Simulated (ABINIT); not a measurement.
# How much the frequency model matters in GW

Which plasmon-pole model comes closest to full-frequency G0W0?

Gaps and energies not marked as measured are computed: ABINIT 10.8.3, plane waves, norm-conserving files.

The database entry behind the starting cell differs from later determinations by our own check (about 0.35 % long), so it need not match the best structure at ambient conditions.

### 1. Method

For each crystal the dynamic treatments share orbitals, mesh, bands and screening cutoff; contour deformation is the reference. Hartree-Fock needs neither empty bands nor screening.

One of the inputs, for PbI2 (P-3m1):

```
acell 3*1.0 Angstrom
rprim 
  4.554999999978 0.000000000005 0.000000000000
  -2.277499999993 3.944745714217 0.000000000000
  0.000000000000 0.000000000000 6.977000000000
ntypat 2
znucl 82 53
natom 3
typat 1 2 2
xred 
  0.000000000000 0.000000000000 0.000000000000
  0.333333333333 0.666666666667 0.265000000000
  0.666666666667 0.333333333333 0.735000000000
pp_dirpath "pseudos"
pseudos "Pb.upf, I.upf"
ecut 31
ngkpt 3 3 2
nshiftk 1
shiftk 0 0 0
kptopt 1
chksymbreak 0
istwfk *1
occopt 1
irdwfk 1
optdriver 4
nband 281
gwcalctyp 0
ecutsigx 31
symsigma 1
nkptgw 2
kptgw 
  0.0000000000 0.0000000000 0.5000000000
  0.0000000000 0.0000000000 0.0000000000
bdgw 
  12 17
  12 17
ecuteps 5.6
irdscr 1
ppmodel 1
indata_prefix "in"
outdata_prefix "out"
tmpdata_prefix "tmp"
```

### 2. The crystals

```csv
crystal,space group,atoms,Å³/atom,start,mesh,bands,screening cutoff (eV)
PbI2 (P-3m1),P-3m1,3,41.8,PBE,3×3×2,281,152.4
CdS (Greenockite),P6_3mc,4,25.1,PBE,3×3×2,165,152.4
TlBr (Fm-3m),Fm-3m,2,37.3,LDA,4×4×4,113,152.4
NaF (Villiaumite),Fm-3m,2,12.3,PBE,6×6×6,216,304.8
LiCl (Fm-3m),Fm-3m,2,17.0,PBE,6×6×6,292,304.8
MgS (Niningerite),Fm-3m,2,17.6,PBE,4×4×4,56,152.4
AlN (F-43m),F-43m,2,10.4,PBE,6×6×6,90,228.6
```

### 3. Gaps on the mesh

In eV.

```csv
crystal,start,contour deformation,Godby-Needs,Hybertsen-Louie,von der Linden-Horsch,Engel-Farid,analytic continuation,COHSEX,Hartree-Fock
PbI2 (P-3m1),2.22,2.96,2.91,3.03,2.96,2.98,2.98,3.86,7.25
CdS (Greenockite),1.18,1.97,2.01,2.15,1.98,1.95,1.75,2.75,8.23
TlBr (Fm-3m),1.96,3.37,3.32,3.39,3.38,3.40,3.35,4.74,7.65
NaF (Villiaumite),6.39,10.55,10.66,11.74,11.21,10.90,10.53,13.60,18.26
LiCl (Fm-3m),6.28,9.00,9.04,9.32,9.29,9.24,9.03,-,15.06
MgS (Niningerite),2.78,4.24,4.24,3.77,4.28,4.30,4.25,5.37,10.14
AlN (F-43m),3.32,4.57,4.50,4.75,4.49,4.66,4.61,-,11.55
```

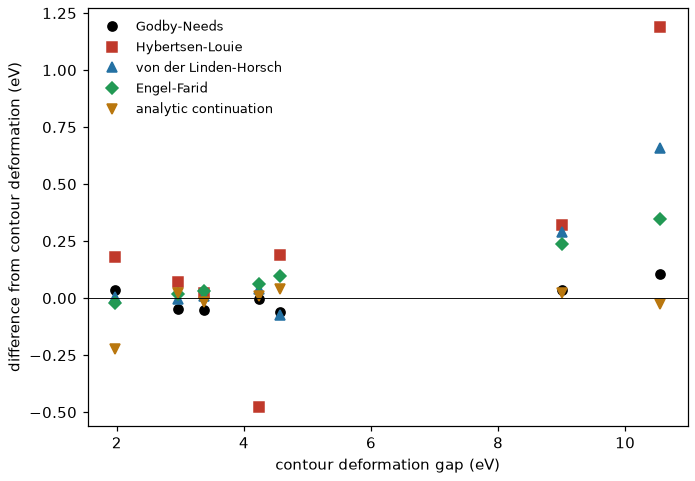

Each treatment against contour deformation.

### 4. Differences

```csv
treatment,crystals,mean change from contour deformation (eV),least,most,mean change (% of the gap)
Godby-Needs,7,+0.002,−0.06,+0.11,+0
Hybertsen-Louie,7,+0.21,−0.48,+1.19,+3
von der Linden-Horsch,7,+0.13,−0.07,+0.66,+1
Engel-Farid,7,+0.11,−0.02,+0.35,+1
analytic continuation,7,−0.02,−0.22,+0.04,−1
COHSEX,5,+1.44,+0.78,+3.04,+33
Hartree-Fock,7,+5.92,+4.28,+7.71,+146
```

### 5. What came out

* crystals: 7
* nearest to contour deformation: Godby-Needs, +0.002 eV on average
* farthest from contour deformation: Hartree-Fock, +5.92 eV on average

In words: Of the dynamic models, Godby-Needs lies nearest to contour deformation (0.05 eV mean absolute difference) and Hybertsen-Louie farthest (0.35 eV). Relative to its gap, CdS (Greenockite) responds most to analytic continuation: −0.22 eV on 1.97 eV. For von der Linden-Horsch the change grows with the gap (correlation 0.91). For Engel-Farid the change grows with the gap (correlation 0.99). The static limits are another matter: COHSEX lacks the factor Z, and Hartree-Fock has no screening at all. For CdS, PbI2 and TlBr: the many-body steps are scalar-relativistic: spin-orbit coupling is not in them. For PbI2 and TlBr: the norm-conserving file of at least one element keeps a d shell over frozen s and p shells of the same row. Exchange with those shells is missing from the self-energy, an error of 0.3 to 0.9 eV in cases checked, whose sign depends on which edge lies on those atoms. For PbI2 and TlBr: where an edge is built on 6p states of lead, bismuth or thallium, scalar-relativistic gaps usually stand too wide, by a few tenths to over one eV.

Measured cost of this study's runs, whether or not they are used above (ABINIT), on shared hosts:

| run | level | formula | atoms | k-mesh | cutoff | bands | screening cutoff | frequencies | hardware | runs | wall time |
| --- | --- | --- | --- | --- | --- | --- | --- | --- | --- | --- | --- |
| SCF | PBE | AlN | 2 | 8×8×8 | 36 Ha | – | – | – | 4 MPI ranks of Arm Neoverse V1 | 1 | 4.4 s |
| states at fixed density | PBE | AlN; LiCl | 2 | 6×6×6 | 33 Ha to 36 Ha | 98 to 300 | – | – | 4 MPI ranks of Arm Neoverse V1 | 2 | 13 to 35 s each |
| screening | PBE | AlN; LiCl | 2 | 6×6×6 | 33 Ha to 36 Ha | 12 to 292 | 8.4 Ha to 11.2 Ha | various | 4 MPI ranks of Arm Neoverse V1 | 18 | 5.5 s to 35 min each |
| G0W0 self-energy | PBE | AlN; LiCl | 2 | 6×6×6 | 33 Ha to 36 Ha | 12 to 292 | 8.4 Ha to 11.2 Ha | various | 4 MPI ranks of Arm Neoverse V1 | 26 | 3.3 to 66 s each |
| one-shot Hartree-Fock self-energy | Hartree-Fock on PBE | AlN; LiCl | 2 | 6×6×6 | 33 Ha to 36 Ha | 8 to 9 | – | – | 4 MPI ranks of Arm Neoverse V1 | 2 | 2.1 to 2.2 s each |
| states at fixed density | PBE | MgS | 2 | 4×4×4 | 38 Ha | 60 | – | – | 1 thread of Arm Neoverse V1 | 1 | 23 s |
| screening | PBE | MgS | 2 | 4×4×4 | 38 Ha | 16 to 56 | 5.6 Ha | various | 1 thread of Arm Neoverse V1 | 9 | 5.6 to 63 s each |
| G0W0 self-energy | PBE | MgS | 2 | 4×4×4 | 38 Ha | 16 to 56 | 5.6 Ha | various | 1 thread of Arm Neoverse V1 | 13 | 5.2 to 12 s each |
| one-shot SEX self-energy | PBE | MgS | 2 | 4×4×4 | 38 Ha | 56 | 5.6 Ha | – | 1 thread of Arm Neoverse V1 | 1 | 2.9 s |
| one-shot COHSEX self-energy | PBE | MgS | 2 | 4×4×4 | 38 Ha | 56 | 5.6 Ha | – | 1 thread of Arm Neoverse V1 | 1 | 3 s |
| one-shot Hartree-Fock self-energy | Hartree-Fock on PBE | MgS | 2 | 4×4×4 | 38 Ha | 12 | – | – | 1 thread of Arm Neoverse V1 | 1 | 2.6 s |
| states at fixed density | PBE | NaF | 2 | 6×6×6 | 38 Ha | 224 | – | – | 4 MPI ranks of AMD EPYC 7R43 (Zen 3) | 1 | 27 s |
| screening | PBE | NaF | 2 | 6×6×6 | 38 Ha | 26 to 216 | 11.2 Ha | various | 4 MPI ranks of AMD EPYC 7R43 (Zen 3) | 9 | 34 s to 31 min each |
| G0W0 self-energy | PBE | NaF | 2 | 6×6×6 | 38 Ha | 26 to 216 | 11.2 Ha | various | 4 MPI ranks of AMD EPYC 7R43 (Zen 3) | 13 | 9.4 to 44 s each |
| one-shot SEX self-energy | PBE | NaF | 2 | 6×6×6 | 38 Ha | 14 | 11.2 Ha | – | 4 MPI ranks of AMD EPYC 7R43 (Zen 3) | 1 | 4.2 s |
| one-shot COHSEX self-energy | PBE | NaF | 2 | 6×6×6 | 38 Ha | 14 | 11.2 Ha | – | 4 MPI ranks of AMD EPYC 7R43 (Zen 3) | 1 | 4.3 s |
| one-shot Hartree-Fock self-energy | Hartree-Fock on PBE | NaF | 2 | 6×6×6 | 38 Ha | 12 | – | – | 4 MPI ranks of AMD EPYC 7R43 (Zen 3) | 1 | 3.9 s |
| states at fixed density | LDA | TlBr | 2 | 4×4×4 | 27 Ha | 121 to 123 | – | – | 4 MPI ranks of Arm Neoverse V1 | 2 | 33 to 67 s each |
| screening | LDA | TlBr | 2 | 4×4×4 | 27 Ha | 19 to 113 | 5.6 Ha | various | 4 MPI ranks of Arm Neoverse V1 | 18 | 6.1 s to 2.4 min each |
| G0W0 self-energy | LDA | TlBr | 2 | 4×4×4 | 27 Ha | 19 to 113 | 5.6 Ha | various | 4 MPI ranks of Arm Neoverse V1 | 13 | 6.8 to 23 s each |
| one-shot SEX self-energy | LDA | TlBr | 2 | 4×4×4 | 27 Ha | 15 to 113 | 5.6 Ha | – | 4 MPI ranks of Arm Neoverse V1 | 2 | 3.3 s each |
| one-shot COHSEX self-energy | LDA | TlBr | 2 | 4×4×4 | 27 Ha | 15 to 113 | 5.6 Ha | – | 4 MPI ranks of Arm Neoverse V1 | 2 | 3.4 s each |
| one-shot Hartree-Fock self-energy | Hartree-Fock on LDA | TlBr | 2 | 4×4×4 | 27 Ha | 14 | – | – | 4 MPI ranks of Arm Neoverse V1 | 2 | 3 to 3.1 s each |
| states at fixed density | PBE | CdS | 4 | 3×3×2 | 47 Ha | 181 | – | – | 6 MPI ranks of Arm Neoverse N1 | 1 | 3.4 min |
| screening | PBE | CdS | 4 | 3×3×2 | 47 Ha | 38 to 165 | 5.6 Ha | various | 8 MPI ranks of Arm Neoverse N1 | 9 | 27 s to 12 min each |
| G0W0 self-energy | PBE | CdS | 4 | 3×3×2 | 47 Ha | 38 to 165 | 5.6 Ha | various | 8 MPI ranks of Arm Neoverse N1 | 13 | 8.7 to 22 s each |
| one-shot SEX self-energy | PBE | CdS | 4 | 3×3×2 | 47 Ha | 30 | 5.6 Ha | – | 4 MPI ranks × 2 threads of Arm Neoverse N1 | 1 | 8 s |
| one-shot COHSEX self-energy | PBE | CdS | 4 | 3×3×2 | 47 Ha | 30 | 5.6 Ha | – | 4 MPI ranks × 2 threads of Arm Neoverse N1 | 1 | 8.1 s |
| one-shot Hartree-Fock self-energy | Hartree-Fock on PBE | CdS | 4 | 3×3×2 | 47 Ha | 30 | – | – | 8 MPI ranks of Arm Neoverse N1 | 1 | 6.8 s |
| states at fixed density | PBE | PbI2 | 3 | 3×3×2 | 31 Ha | 309 | – | – | 8 MPI ranks of Intel Xeon Platinum 8259CL at 2.50GHz (Skylake/Cascade Lake) | 1 | 3.1 min |
| screening | PBE | PbI2 | 3 | 3×3×2 | 31 Ha | 37 to 281 | 5.6 Ha | various | 8 MPI ranks of Intel Xeon Platinum 8259CL at 2.50GHz (Skylake/Cascade Lake) | 9 | 10 s to 5.5 min each |
| G0W0 self-energy | PBE | PbI2 | 3 | 3×3×2 | 31 Ha | 37 to 281 | 5.6 Ha | various | 8 MPI ranks of Intel Xeon Platinum 8259CL at 2.50GHz (Skylake/Cascade Lake) | 13 | 10 to 46 s each |
| one-shot SEX self-energy | PBE | PbI2 | 3 | 3×3×2 | 31 Ha | 281 | 5.6 Ha | – | 8 MPI ranks of Intel Xeon Platinum 8259CL at 2.50GHz (Skylake/Cascade Lake) | 1 | 4.8 s |
| one-shot COHSEX self-energy | PBE | PbI2 | 3 | 3×3×2 | 31 Ha | 281 | 5.6 Ha | – | 8 MPI ranks of Intel Xeon Platinum 8259CL at 2.50GHz (Skylake/Cascade Lake) | 1 | 5.1 s |
| one-shot Hartree-Fock self-energy | Hartree-Fock on PBE | PbI2 | 3 | 3×3×2 | 31 Ha | 18 | – | – | 8 MPI ranks of Intel Xeon Platinum 8259CL at 2.50GHz (Skylake/Cascade Lake) | 1 | 4.3 s |

Each time is that of one step. Some steps read the files of earlier runs, which need not all be listed here.

[Logs are printed without paths, hosts, clocks, repeated set-up lines and the standing remarks that a program may print on its own settings, such as how far it seeks lower states.]

[Left out beforehand: crystals with runaway screening, known faults of the files or negative or very small gaps, and measured values struck by readers.]

[Hosts, paths, dates, database ids (printed as entryN), source tags and the programs' standing remarks are cut or masked in the printed files.]
